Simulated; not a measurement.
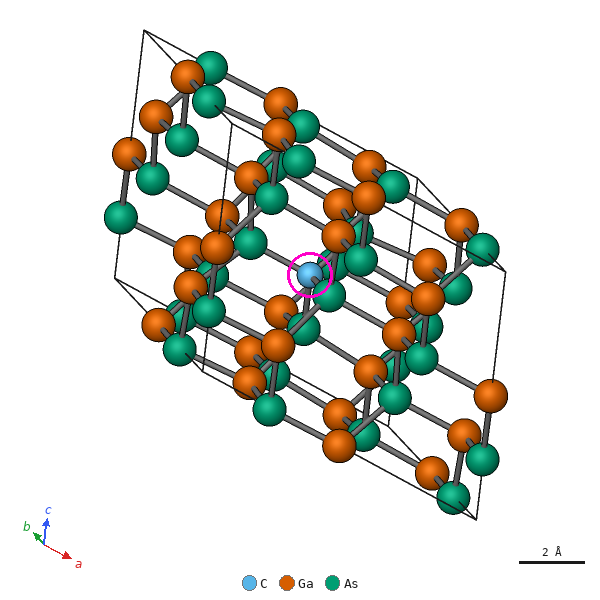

We look at a ball-and-stick model of the crystal slightly off an axis. The supercell is drawn as a box. The host is GaAs, in a cell of 32 sites, and the cell is neutral. A ring marks the defect's site.

Where does the cell differ from the host, and how?

Answer. Carbon on a gallium site (a substitutional impurity). It is bonded to four As in a tetrahedral arrangement at about 2.1 Å.

The numbers come from an electronic-structure code, DFT LDA, scalar-relativistic, plane waves, PAW, using a cutoff energy of 420 eV, a 3×3×3 mesh of k-points, Gaussian smearing of 0.02 eV, collinear spins.

Is the defect spin-polarised?

Answer. No net moment in this solution; with an odd number of electrons that comes from partly filled bands.

The atoms were relaxed in the host's cell with DFT LDA, scalar-relativistic, plane waves, PAW.

Run time: the LDA relaxation behind this (32 atoms in its input) took 20 min on 4 threads of Intel Xeon at 2.7 GHz, with a peak memory of 5.7 GiB. The machine was shared, and the program was a development build.
